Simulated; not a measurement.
# TePt: what the fields show

```cif
data_structure
_symmetry_space_group_name_H-M 'P 1'
_symmetry_Int_Tables_number 1
_cell_length_a 3.9631
_cell_length_b 3.9631
_cell_length_c 19.9831
_cell_angle_alpha 90.000
_cell_angle_beta 90.000
_cell_angle_gamma 120.000
_cell_volume 271.81
loop_
_atom_site_label
_atom_site_type_symbol
_atom_site_fract_x
_atom_site_fract_y
_atom_site_fract_z
_atom_site_occupancy
Pt1 Pt 0.00000 0.00000 0.12967 1
Pt2 Pt 0.66667 0.33333 0.46300 1
Pt3 Pt 0.33333 0.66667 0.79633 1
Pt4 Pt 0.66667 0.33333 0.20367 1
Pt5 Pt 0.33333 0.66667 0.53700 1
Pt6 Pt 0.00000 0.00000 0.87033 1
Te1 Te 0.33333 0.66667 0.06867 1
Te2 Te 0.00000 0.00000 0.40200 1
Te3 Te 0.66667 0.33333 0.73533 1
Te4 Te 0.33333 0.66667 0.26467 1
Te5 Te 0.00000 0.00000 0.59800 1
Te6 Te 0.66667 0.33333 0.93133 1
```

Space group R-3m; not relaxed (largest force 0.3 eV/Å); computed pressure about 5 GPa in this cell.

The calculation used an electronic-structure code, Kohn-Sham DFT of a periodic cell, PBE, built-in PAW.

In a PAW calculation such maps are meaningful between the atoms, not at the nuclei.

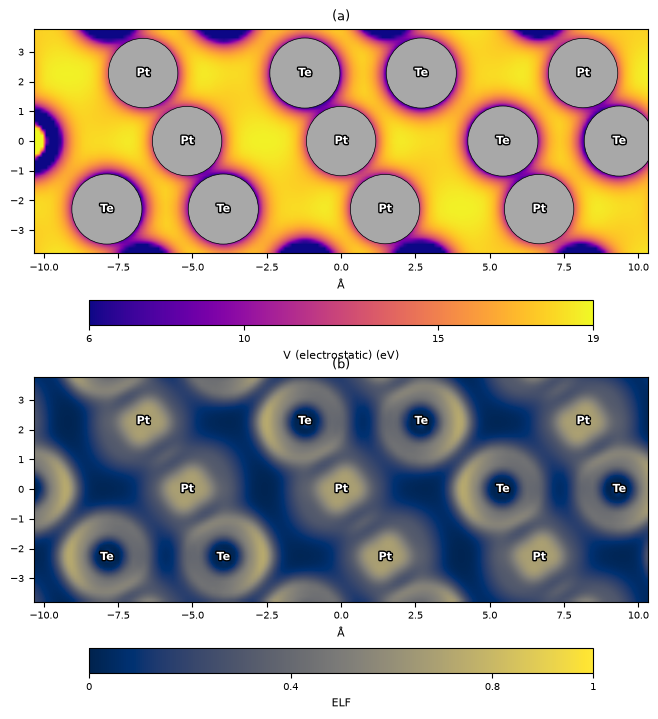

Figure 1. (a) electrostatic potential (local pseudopotential plus Hartree) felt by an electron; (b) ELF on the (110) plane of the conventional cell. Grey discs cover the atomic cores in the potential map.

### Interpret the plot.

Atoms in the plane: Pt and Te.
Te–Pt (2.59 Å): the ELF is about 0.50 at the midpoint.
The features right at Pt lie inside the PAW spheres, where the map follows smoothed inner orbitals and isn't to be read closely.
Outside the cores the potential energy rises away from the atoms and is highest about 2.5 Å from the nearest atoms; its zero is arbitrary.

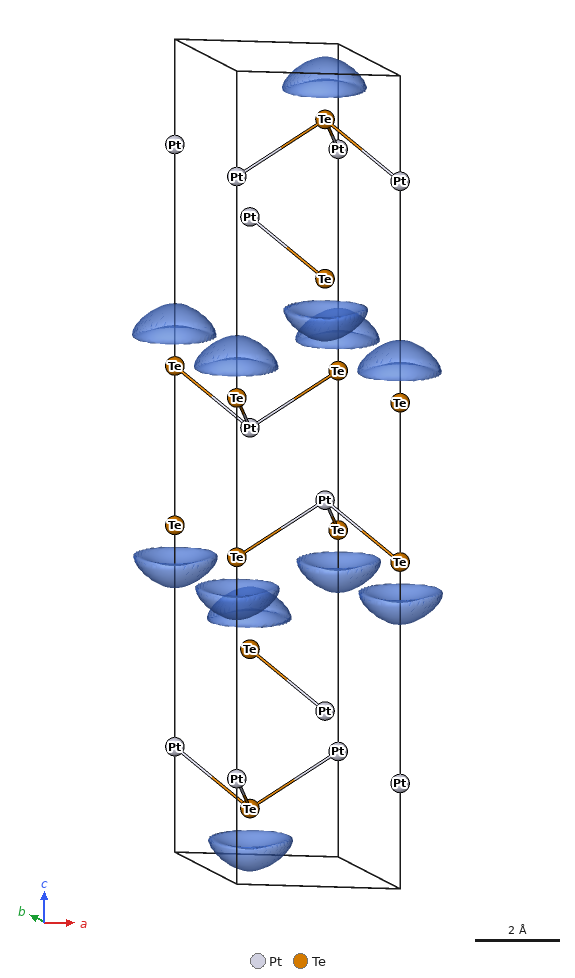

Figure 2. Isosurface of the electron localisation function at 0.6 (blue), seen slightly off an axis. Only the valence region is drawn (cores and ρ < 0.01 e/Å³ removed). Sticks mark near contacts.

### Where are the electrons localised?

The ELF exceeds this value in six regions wrapped around Te (the valence shell of each), counted in one cell of 12 atoms. Regions shared between cells count once.

Time and hardware: the PBE single point behind this (4 atoms in its input) took 6.8 s of wall time on 2 threads of Intel Xeon Platinum 8488C (Sapphire Rapids), with a peak memory of 0.55 GiB. Command: `dft run input.yaml --threads 2 --pin off --max-ram 5632MiB --backend cpu --events-out ev --progress --plain --runs-dir out`. The host was shared, so the time is rough. The program was a development build.
